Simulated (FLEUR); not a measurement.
Consider HfN.

```cif
data_structure
_symmetry_space_group_name_H-M 'P 1'
_symmetry_Int_Tables_number 1
_cell_length_a 4.5120
_cell_length_b 4.5120
_cell_length_c 4.5120
_cell_angle_alpha 90.000
_cell_angle_beta 90.000
_cell_angle_gamma 90.000
_cell_volume 91.86
loop_
_atom_site_label
_atom_site_type_symbol
_atom_site_fract_x
_atom_site_fract_y
_atom_site_fract_z
_atom_site_occupancy
Hf1 Hf 0.00000 0.00000 0.00000 1
Hf2 Hf 0.50000 0.50000 0.00000 1
Hf3 Hf 0.50000 0.00000 0.50000 1
Hf4 Hf 0.00000 0.50000 0.50000 1
N1 N 0.50000 0.00000 0.00000 1
N2 N 0.00000 0.50000 0.00000 1
N3 N 0.00000 0.00000 0.50000 1
N4 N 0.50000 0.50000 0.50000 1
```

Space group Fm-3m.

Theory: Kohn-Sham DFT of a periodic cell, PBE, spin-orbit coupling, all-electron in FLEUR MaX-R8.1 (later development tree).

### Predict the electron density between the atoms.

Hf–N (2.26 Å): the density is about 0.5 e/Å³ at the midpoint.
Hf–Hf (3.19 Å): ρ is about 0.19 e/Å³ halfway.

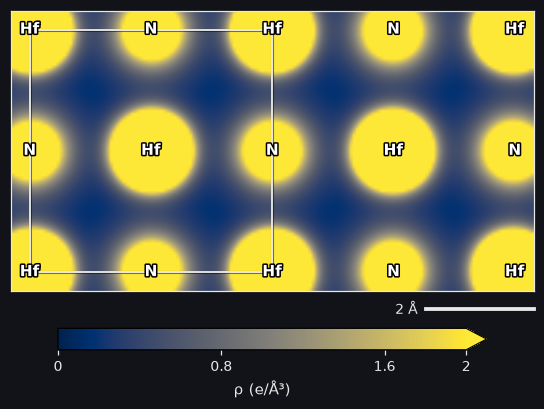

Computed electron density on the (010) plane of the conventional cell. 

The calculation treats all electrons.

Timing: the PBE band structure with spin-orbit coupling behind this (2 atoms in its input) took 25 min of wall time on one thread of Intel Xeon Platinum 8488C (Sapphire Rapids). Launch command: `inpgen -f crystal.txt -profile fastHighL; fleur_MPI; fleur_MPI (bands)`. The host was shared with other jobs, which can slow a run.
